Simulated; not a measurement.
# Ga: a single-point run

The task is a single-point run on Ga. The structure is shown as the input types it.

Program: an electronic-structure code. Level of theory: DFT, PBE, all-electron PAW with datasets made for the crystal, scalar-relativistic. These are calculated values, not measurements.

3 further runs of the same task are left out: 3 that didn't finish. Runs told in other sessions of the task aren't counted.

## (1) The starting structure

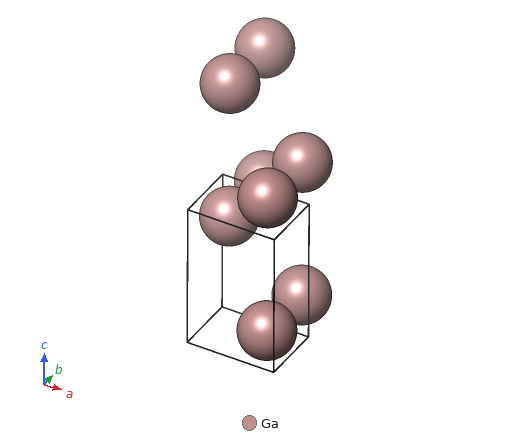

The starting structure, seen slightly off an axis (gallium pink). 1×2×2 cells are drawn.

As a file:

```
Ga
1.0
     1.40935   -4.05050   -0.02615
     1.49065    4.07950    0.05515
     0.03170    0.03170    3.17000
Ga
2
Direct
  0.86700 0.13300 0.25000
  0.13300 0.86700 0.75000
```

## (2) The run

Contents of input.yaml:

```yaml
crystal:
  lattice:
    - [1.40935, -4.0505, -0.02615]
    - [1.49065, 4.0795, 0.05515]
    - [0.0317, 0.0317, 3.17]
  atoms:
    - { symbol: Ga, position: [0.867, 0.133, 0.25] }
    - { symbol: Ga, position: [0.133, 0.867, 0.75] }
kpoints:
  mp_grid: { grid: [15, 15, 13] }
scf:
  occupations: { method: fermi_dirac, width: 0.05 }
hamiltonian:
  xc: pbe
  pseudopotentials: { kind: all_electron, datasets: crystal }
output:
  forces: true
  stress: true
  eigenvalues: true
  efg: { contact_densities: true }
```

Run with:

```
dft run input.yaml --threads 1 --pin off --max-ram 2048MiB --backend cpu --events-out ev --progress --plain --runs-dir out
```

Output:

```text
hamiltonian.pseudopotentials.datasets: crystal makes datasets for this crystal and solves the spheres of its atoms anew in each pass: cutoff 260.0 eV, the density's 1040.0 eV; for an error of 0.50 meV an atom under PBE, 1.0 meV for the cell; an energy difference from a run of another recipe may be off by several times the error for the cell, under r2SCAN by more, where some 0.1 meV an atom stays at smaller errors; Ga in spheres of 1.323 Å, 13 of its electrons in bands
Engine: dft
Pseudopotentials: kind: all_electron
Pseudopotential: Ga, paw, valence charge 13, recommended cutoff 260 eV (normal), Koelling and Harmon's equation, gaussian nucleus
Functional definition: PBE
  parameter kappa = 0.804
  parameter beta = 0.06672455060314922
  exchange = pbe_x(kappa = kappa, mu = beta*pi^2/3)
  correlation = pbe_c(beta = beta)
Error: memory limit exceeded: the `scf loop` phase needs 2.49 GiB against the run's memory maximum of 2.00 GiB; largest carriers: site augmentations 1.84 GiB, unmodelled-tail allowance 0.28 GiB, ion tables 0.18 GiB, wavefunctions 0.13 GiB, plane-wave basis 0.04 GiB; this run sums exchange and correlation above basis.xc_grid: 1 (its plan line states the level, which a resume's fixed deck keeps): xc box scratch, where this phase holds it, is freed by typing basis.xc_grid: 1 where that is served, the dense box, on which forces and the stress change with where the atoms sit on the grid; above 1 it holds sets of fields, each of the dense FFT grid's size, one where xc_sum_sets_ram_shed is told, and more where that grid is small for the threads, which a lower --threads can ease, or where more sets divide its points along the first axis more evenly among the threads; basis.xc_grid: 2 can take less where it holds more than four sets; beside a kernel that the sum folds it holds no such fields, which stand under nonlocal-correlation fold; on files that bring a core charge a lower level frees more under converged xc re-evaluation or converged xc re-evaluation excess, where this phase holds it, and far more under ion tables or, behind the SCF, source scf tables, which hold that charge on the exchange–correlation grid, the cube of the level in points for each point of the dense grid (where the key is left out runs that use forces, runs that use the stress, dielectric runs by a finite field, finite-displacement phonons, runs of phonons.displacement_patterns under a GGA or a meta-GGA, phonons by method: dfpt, dielectric runs by the response, runs on support functions, runs on PAW files under a meta-GGA or a hybrid on one, runs at kind: all_electron or under a hybrid on a GGA, runs under a text's formulas of a gradient, and runs on PAW files that evaluate rPW86 or Becke's exchange or LYP's correlation can take a finer level, which can go by the root key accuracy; a number is taken as typed; a frozen pass over a finer state takes that state's level too); a lower level also moves a phonon response's frequencies, a U that a linear-response series measures and a field's Born charges, by the response (dielectric, § Limitations, in the input reference) or by a finite field; with basis.ecutrho_ratio left out a phonons.method: dfpt run under a GGA can take a denser grid at level 1, and more memory; under checkpoint.post_process_only, output.atomic_orbital_hamiltonian's pass stands at its saved state's level: that level is lowered only in the run that saves the state, and a lower --threads takes less chiefly on a dense grid that is small for the threads; wavefunction blocks cannot be spilled: a run that solves its atoms' spheres anew in each pass reads every wavefunction block at once
with nothing else changed it takes a maximum of at least 2.50 GiB, with nothing to spare, and 2.75 GiB leaves up to a tenth: --max-ram 2.75GiB where that set the maximum, else more of the term that did, and with no share typed, where 2.75 GiB is over 0.88 of the host's memory or its container's limit, a share of 0.88 or more that holds the maximum too (--max-ram-frac F), where one does; The budget is ten elevenths of this run's memory maximum, which was set by `override`, `--max-ram`. Only more of that lifts it, as far as the next of its terms, where there is one: `probe`, the memory found free on the host or within its container's limit (plus what this process already holds); `hard-limit-fraction`, `--max-ram-frac`'s share of the host's memory or its container's limit, at most the whole. Or run on fewer --threads (every phase holds memory for each worker), or reduce the deck (k-points, bands, cutoff, basis.xc_grid; a resume cannot: its deck is fixed); --dry-run prints the memory plan (there is none under scf.eigensolver.kind: dense, nor of a phonons: deck that is refused for the q-mesh of its integrals; under relax.cell it leaves out what runs after the relaxation; the manual's page Python interface lists what else it leaves out, under The engine at run.memory_plan())
```

Run time: 0.51 s. Hardware: 1 thread of Arm Neoverse V2, shared host; peak memory 0.19 GiB.

## (3) Diagnosis

Nothing was computed: the input was turned down at the start. The line that matters: «memory limit exceeded: the `scf loop` phase needs 2.49 GiB against the run's memory maximum of 2.00 GiB; largest carriers: site augmentations 1.84 GiB, unmodelled-tail allowance 0.28 GiB, ion tables 0.18 GiB ...»

The memory limit is under what the program plans for this job. It asks for 2.49 GiB, and 2.00 GiB are there.

The cure: raise the memory limit.

## (4) Results

```
quantity              value
  ending            refused
   cause  not enough memory
```

No usable result came of this run.
